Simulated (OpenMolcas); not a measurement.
Multiconfigurational calculation for Ti²⁺

System: Ti²⁺, among 6 point charges of −1.3 e at 2.14 Å, octahedron (Oh), whose field is part of the energies.
Method: state-averaged CASSCF, active space 2 electrons in the shell 3d, basis ANO-RCC-VDZP, DKH2 scalar Hamiltonian, spin-orbit coupling by RASSI with atomic mean-field integrals (OpenMolcas).

Input:
```
&GATEWAY
Coord
1

Ti 0.0 0.0 0.0
Basis=ANO-RCC-VDZP
Group=XYZ
NoMove
AngMom=0.0 0.0 0.0
AMFI
XField
3 Angstrom 0
2.140000 0.000000 0.000000 -1.300000
0.000000 2.140000 0.000000 -1.300000
0.000000 0.000000 2.140000 -1.300000
&SEWARD
&RASSCF
FileOrb=start.orb
Symmetry=1
Spin=3
nActEl=2 0 0
Inactive=3 6
Ras2=5 0
CIRoot=10 10 1
SDav=10
CIMx=300
Iter=120 100
PrWF=0.3
OrbListing=Nothing
MaxOrb=0
>>> COPY $Project.JobIph JOB001
&RASSCF
FileOrb=start.orb
Symmetry=1
Spin=1
nActEl=2 0 0
Inactive=3 6
Ras2=5 0
CIRoot=15 15 1
SDav=15
CIMx=300
Iter=120 100
PrWF=0.3
OrbListing=Nothing
MaxOrb=0
>>> COPY $Project.JobIph JOB002
&RASSI
NrOfJobIphs=2 10 15
1 2 3 4 5 6 7 8 9 10
1 2 3 4 5 6 7 8 9 10 11 12 13 14 15
IphNames
JOB001
JOB002
EJob
SpinOrbit
DIPRint=1.0
SOCoupling=1000.0
Subsets=2
Property=9
'ANGMOM' 1 'ANGMOM' 2 'ANGMOM' 3 'MLTPL  1' 1 'MLTPL  1' 2 'MLTPL  1' 3
'AMFI' 1 'AMFI' 2 'AMFI' 3
SOProperty=3
'ANGMOM' 1 'ANGMOM' 2 'ANGMOM' 3
```

The file start.orb holds starting orbitals from an earlier step. A driver script formed the levels outside the program, from RASSI's spin-orbit matrix and the active-space energies, averaged over the components of each term or state.

Command:
```bash
OMP_NUM_THREADS=1 MOLCAS_MEM=1689 MOLCAS_PROJECT=a pymolcas a.inp > a.log  # once for each step of the input, in one work folder
```

Output (extracts):
```
--- SEWARD ---
Basis set label: TI.ANO-RCC...5S4P2D1F.

      Electronic valence basis set:
      ------------------
      Associated Effective Charge  22.000000 au
      Associated Actual Charge     22.000000 au
      Nuclear Model: Point charge

      Shell  nPrim  nBasis  Cartesian Spherical Contaminant
         s      21       5        X
         p      15       4        X
         d      10       2                 X
         f       6       1                 X
                  Relativistic Douglas-Kroll-Hess integrals:
                    - DKH order of Hamiltonian: 2
                    - DKH order of Properties : 0
                  Atomic mean-field integrals
--- RASSCF ---
Wave function specifications:
      -----------------------------

      Number of closed shell electrons          18
      Number of electrons in active shells       2
      Max number of holes in RAS1 space          0
      Max nr of electrons in RAS3 space          0
      Number of inactive orbitals                9
      Number of active orbitals                  5
      Number of secondary orbitals              20
      Spin quantum number                      1.0
      State symmetry                             1
Orbital specifications:
      -----------------------

      Symmetry species                           1   2
                                                ag  au
      Frozen orbitals                            0   0
      Inactive orbitals                          3   6
      Active orbitals                            5   0
      RAS1 orbitals                              0   0
      RAS2 orbitals                              5   0
      RAS3 orbitals                              0   0
      Secondary orbitals                         7  13
      Deleted orbitals                           0   0
      Number of basis functions                 15  19
      Number of CSFs                            10
      Number of root(s) required                10
      Iter CI   SX   CI       RASSCF       Energy    max ROT     max BLB   max BLB  Level Ln srch  Step   QN
          iter iter root      energy       change     param      element    value   shift minimum  type update
 Nr of preliminary CI iterations:   1
        1   1    5    0  -855.88864825    0.00E+00  -8.34E-02    4  10 2 -5.16E-02*  0.56   0.00    SX    NO
        2   1    5    0  -855.90088169   -1.22E-02* -2.15E-02    5  11 2  2.97E-02*  0.60   0.00    SX    NO
        3   1    5    0  -855.90203084   -1.15E-03*  1.08E-02    5  11 2  5.76E-03*  0.60   0.00    SX    NO
        4   1    5    0  -855.90222261   -1.92E-04*  4.44E-03    5  11 2  2.91E-03*  0.61   0.00    SX    NO
        5   1    4    0  -855.90225724   -3.46E-05*  3.27E-03    5  11 2  1.11E-03*  0.61   1.74    LS   YES
        6   1    4    0  -855.90226495   -7.71E-06*  8.05E-05    6  12 2 -2.26E-04*  0.61   1.01    QN   YES
        7   1    4    0  -855.90226503   -7.84E-08*  3.13E-05    6   9 2 -9.35E-05   0.61   1.35    QN   YES
        8   1    3    0  -855.90226504   -9.83E-09   7.57E-06    6  12 2  6.89E-06   0.61   1.04    QN   YES
      Convergence after  8 iterations
        9   1    3    0  -855.90226504   -1.56E-10   7.57E-06    6  12 2  3.19E-06   0.61   1.04    QN   YES
      Natural orbitals and occupation numbers for root  1
      sym 1:   0.975040   0.975040  -0.000000   0.024960   0.024960
      Natural orbitals and occupation numbers for root  2
      sym 1:   0.975030  -0.000000   0.024970   0.975030   0.024970
      Natural orbitals and occupation numbers for root  3
      sym 1:   0.903323   0.096677  -0.000000   0.903323   0.096677
::    RASSCF root number  1 Total energy:   -855.93806674
::    RASSCF root number  2 Total energy:   -855.93806674
::    RASSCF root number  3 Total energy:   -855.93806674
::    RASSCF root number  4 Total energy:   -855.91474501
::    RASSCF root number  5 Total energy:   -855.91474501
::    RASSCF root number  6 Total energy:   -855.91474501
::    RASSCF root number  7 Total energy:   -855.88575693
::    RASSCF root number  8 Total energy:   -855.85948607
::    RASSCF root number  9 Total energy:   -855.85948607
::    RASSCF root number 10 Total energy:   -855.85948607
--- RASSCF ---
Wave function specifications:
      -----------------------------

      Number of closed shell electrons          18
      Number of electrons in active shells       2
      Max number of holes in RAS1 space          0
      Max nr of electrons in RAS3 space          0
      Number of inactive orbitals                9
      Number of active orbitals                  5
      Number of secondary orbitals              20
      Spin quantum number                      0.0
      State symmetry                             1
Orbital specifications:
      -----------------------

      Symmetry species                           1   2
                                                ag  au
      Frozen orbitals                            0   0
      Inactive orbitals                          3   6
      Active orbitals                            5   0
      RAS1 orbitals                              0   0
      RAS2 orbitals                              5   0
      RAS3 orbitals                              0   0
      Secondary orbitals                         7  13
      Deleted orbitals                           0   0
      Number of basis functions                 15  19
      Number of CSFs                            15
      Number of root(s) required                15
      Iter CI   SX   CI       RASSCF       Energy    max ROT     max BLB   max BLB  Level Ln srch  Step   QN
          iter iter root      energy       change     param      element    value   shift minimum  type update
 Nr of preliminary CI iterations:   1
        1   1    4    0  -855.84514600    0.00E+00   1.42E-02    8  15 1 -7.12E-03*  0.60   0.00    SX    NO
        2   1    5    0  -855.84587946   -7.33E-04*  4.19E-03    6  12 2 -7.85E-03*  0.59   0.00    SX    NO
        3   1    5    0  -855.84599780   -1.18E-04*  1.96E-03    6  12 2 -2.49E-03*  0.59   0.00    SX    NO
        4   1    4    0  -855.84602123   -2.34E-05*  8.15E-04    6  12 2 -1.16E-03*  0.59   0.00    SX    NO
        5   1    4    0  -855.84602599   -4.76E-06* -6.69E-04    6  12 2 -4.96E-04*  0.59   1.82    LS   YES
        6   1    3    0  -855.84602721   -1.22E-06*  2.51E-05    6  12 2  5.26E-05   0.59   1.00    QN   YES
        7   1    3    0  -855.84602722   -5.29E-09  -2.17E-05    6   9 2  1.58E-05   0.59   1.49    QN   YES
      Convergence after  7 iterations
        8   1    3    0  -855.84602722   -8.19E-10  -2.17E-05    5   8 2 -1.73E-06   0.59   1.49    QN   YES
      Natural orbitals and occupation numbers for root  1
      sym 1:   0.822930   0.000056   0.113537   0.910286   0.153190
      Natural orbitals and occupation numbers for root  2
      sym 1:   0.806878   0.000102   0.924078   0.161146   0.107796
      Natural orbitals and occupation numbers for root  3
      sym 1:   0.837310   0.134334   0.875931   0.152416   0.000009
::    RASSCF root number  1 Total energy:   -855.88563009
::    RASSCF root number  2 Total energy:   -855.88563009
::    RASSCF root number  3 Total energy:   -855.88563009
::    RASSCF root number  4 Total energy:   -855.88313603
::    RASSCF root number  5 Total energy:   -855.88313603
::    RASSCF root number  6 Total energy:   -855.84888236
::    RASSCF root number  7 Total energy:   -855.84888236
::    RASSCF root number  8 Total energy:   -855.84888236
::    RASSCF root number  9 Total energy:   -855.84168427
::    RASSCF root number 10 Total energy:   -855.83882367
::    RASSCF root number 11 Total energy:   -855.83882367
::    RASSCF root number 12 Total energy:   -855.83882367
::    RASSCF root number 13 Total energy:   -855.81904612
::    RASSCF root number 14 Total energy:   -855.81904612
::    RASSCF root number 15 Total energy:   -855.72435132
--- RASSI ---
SPIN-FREE ENERGIES:
  (Shifted by EMIN (a.u.) =       -855.9380667429)

 SF State       Relative EMIN(au)   Rel lowest level(eV)    D:o, cm**(-1)      L_eff

     1             0.0000000000        0.0000000000              0.0000         3.0
     2             0.0000000000        0.0000000000              0.0000         3.0
     3             0.0000000000        0.0000000000              0.0000         3.0
     4             0.0233217355        0.6346167523           5118.5293         3.0
     5             0.0233217355        0.6346167523           5118.5293         3.0
     6             0.0233217355        0.6346167523           5118.5293         3.0
     7             0.0523098143        1.4234225613          11480.6772         3.0
    11             0.0524366531        1.4268740210          11508.5151         2.5
    12             0.0524366531        1.4268740210          11508.5151         2.5
    13             0.0524366531        1.4268740210          11508.5151         2.5
    14             0.0549307121        1.4947408248          12055.8978         2.9
    15             0.0549307121        1.4947408248          12055.8978         2.9
    10             0.0785806714        2.1382890018          17246.4639         1.1
     8             0.0785806714        2.1382890018          17246.4639         1.1
     9             0.0785806714        2.1382890018          17246.4639         1.1
    16             0.0891843839        2.4268307161          19573.7098         3.7
    17             0.0891843839        2.4268307161          19573.7098         3.7
    18             0.0891843839        2.4268307161          19573.7098         3.7
    19             0.0963824769        2.6227008050          21153.5086         3.8
    20             0.0992430740        2.7005416198          21781.3371         4.0
    21             0.0992430740        2.7005416198          21781.3371         4.0
    22             0.0992430740        2.7005416198          21781.3371         4.0
    23             0.1190206235        3.2387161568          26122.0075         3.4
    24             0.1190206235        3.2387161568          26122.0075         3.4
    25             0.2137154221        5.8154928967          46905.1135         0.9
     Dipole printing threshold changed to   1.00000000E+00
Eigenvalues of complex Hamiltonian:
   -----------------------------------
  (Shifted by EMIN (a.u.) =       -855.9380667429)

 SO State       Relative EMIN(au)   Rel lowest level(eV)    D:o, cm**(-1)     J-value

     1            -0.0004417366        0.0000000000              0.0000         2.3
     2            -0.0004417366        0.0000000000              0.0000         2.1
     3            -0.0004154760        0.0007145874              5.7635         2.2
     4            -0.0004154760        0.0007145874              5.7635         2.2
     5            -0.0004154760        0.0007145874              5.7635         2.1
     6             0.0003824606        0.0224275478            180.8904         3.1
     7             0.0003824606        0.0224275478            180.8904         3.1
     8             0.0003824606        0.0224275478            180.8904         2.2
     9             0.0007906370        0.0335345931            270.4747         3.1
    10             0.0230547713        0.6393725510           5156.8874         2.4
    11             0.0231614260        0.6422747737           5180.2954         2.4
    12             0.0231614260        0.6422747737           5180.2954         2.5
    13             0.0231614260        0.6422747737           5180.2954         2.4
    14             0.0234664501        0.6505749016           5247.2405         2.5
    15             0.0234664501        0.6505749016           5247.2405         2.8
    16             0.0234664501        0.6505749016           5247.2405         2.8
    17             0.0234867907        0.6511283985           5251.7047         2.7
    18             0.0234867907        0.6511283985           5251.7047         2.8
    19             0.0521793847        1.4318936565          11549.0012         2.4
    20             0.0521793847        1.4318936565          11549.0012         2.4
    21             0.0521793847        1.4318936565          11549.0012         2.4
    22             0.0525863541        1.4429678565          11638.3206         2.1
    23             0.0525863541        1.4429678565          11638.3206         2.3
    24             0.0525863541        1.4429678565          11638.3206         2.3
    25             0.0549143169        1.5063149529          12149.2494         2.2
    26             0.0549143169        1.5063149529          12149.2494         2.3
    27             0.0780356708        2.1354790427          17223.8000         0.2
    28             0.0783170439        2.1431355973          17285.5543         1.0
    29             0.0783170439        2.1431355973          17285.5543         0.7
    30             0.0783170439        2.1431355973          17285.5543         0.7
    31             0.0788526454        2.1577100556          17403.1053         1.0
    32             0.0788526454        2.1577100556          17403.1053         1.8
    33             0.0788526454        2.1577100556          17403.1053         1.8
    34             0.0788627173        2.1579841256          17405.3158         1.2
    35             0.0788627173        2.1579841256          17405.3158         1.9
    36             0.0892019597        2.4393292452          19674.5172         3.2
    37             0.0892019597        2.4393292452          19674.5172         2.8
    38             0.0892019597        2.4393292452          19674.5172         2.8
    39             0.0963911637        2.6349574507          21252.3651         3.0
    40             0.0992464905        2.7126548520          21879.0369         3.8
    41             0.0992464905        2.7126548520          21879.0369         1.6
Weights of the five most important spin-orbit-free states for each spin-orbit state.

 SO State  Total energy (au)           Spin-free states, spin, and weights
 -------------------------------------------------------------------------------------------------------
    1        -0.000442       3 1.0  0.6655    1 1.0  0.1664    2 1.0  0.1664    6 1.0  0.0008    5 1.0  0.0008
    2        -0.000442       2 1.0  0.4991    1 1.0  0.4991    4 1.0  0.0010    5 1.0  0.0003    6 1.0  0.0003
    3        -0.000415       3 1.0  0.4695    1 1.0  0.3739    2 1.0  0.1559    4 1.0  0.0003    6 1.0  0.0002
    4        -0.000415       3 1.0  0.4854    2 1.0  0.3852    1 1.0  0.1288    4 1.0  0.0003    5 1.0  0.0002
    5        -0.000415       1 1.0  0.4967    2 1.0  0.4583    3 1.0  0.0444    5 1.0  0.0003    6 1.0  0.0003
    6         0.000382       3 1.0  0.4997    2 1.0  0.2921    1 1.0  0.2076    4 1.0  0.0003    6 1.0  0.0001
    7         0.000382       3 1.0  0.4997    1 1.0  0.2921    2 1.0  0.2076    4 1.0  0.0003    5 1.0  0.0001
    8         0.000382       2 1.0  0.4997    1 1.0  0.4997    6 1.0  0.0003    5 1.0  0.0003   21 0.0  0.0000
    9         0.000791       1 1.0  0.3333    3 1.0  0.3333    2 1.0  0.3333   19 0.0  0.0000   10 1.0  0.0000
   10         0.023055       4 1.0  0.3333    6 1.0  0.3333    5 1.0  0.3333   23 0.0  0.0000   13 0.0  0.0000
   11         0.023161       4 1.0  0.4986    6 1.0  0.4984    5 1.0  0.0011    7 1.0  0.0008   12 0.0  0.0005
   12         0.023161       6 1.0  0.4990    5 1.0  0.4986    7 1.0  0.0008   13 0.0  0.0006    4 1.0  0.0005
```

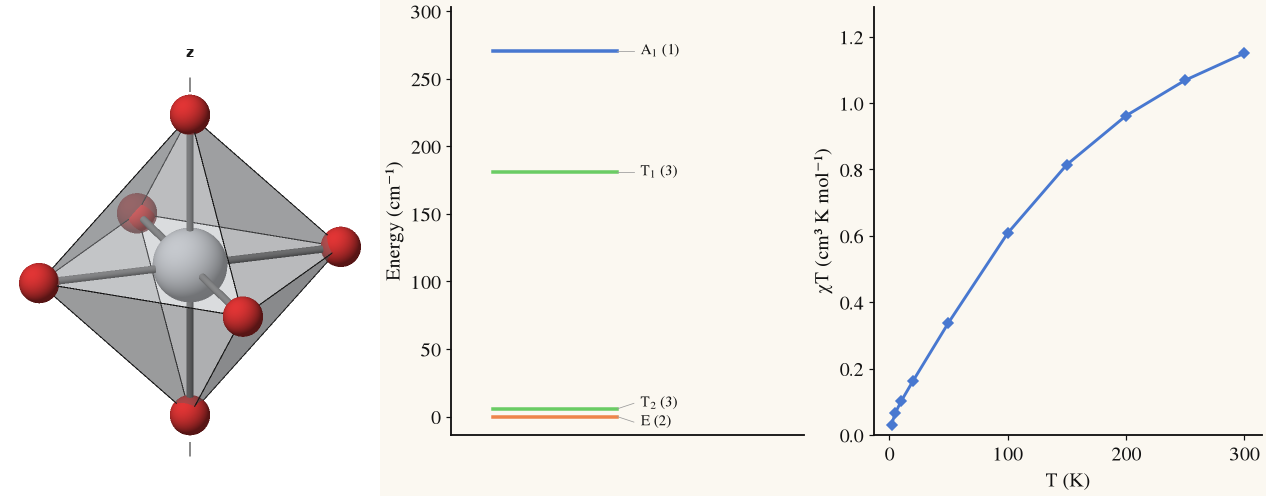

Figure 1. Ti²⁺ (3d²) among 6 point charges of −1.3 e at 2.14 Å, arranged as: octahedron (Oh), with its levels and susceptibility. Labels give the representation in O, Td, D4 or D3 as the site allows (double group for half-integer spin) where it could be assigned and, in brackets, the degeneracy; spin-free states, where drawn, share the zero of the spin-orbit levels. Powder susceptibility by Van Vleck's formula. The ground level is E, doubly degenerate, 100 % from states of spin multiplicity 3. Its principal g values are all close to zero. The next level lies at 5.8 cm⁻¹ (T₂). χT is 0.0306 cm³ K mol⁻¹ at 2 K and 1.15 at 300 K, an effective moment of 3.03 μB.

Results in brief:

| quantity | value |
| --- | --- |
| outcome | converged |
| energy of the lowest spin-free term | −855.93807 hartree |
| energy of the lowest spin-orbit level | −855.93851 hartree |
| largest spread among components of a term | 0.0 cm⁻¹ |
| hardware | 1 thread of Arm Neoverse V1, 112 GiB of memory available, shared host |
| wall time | 5.3 s |

Remarks:

Without dynamic correlation the splittings between terms come out too large, often by 20 to 50 %. Caveats: point charges lack covalency, field too small at true ligand charges.
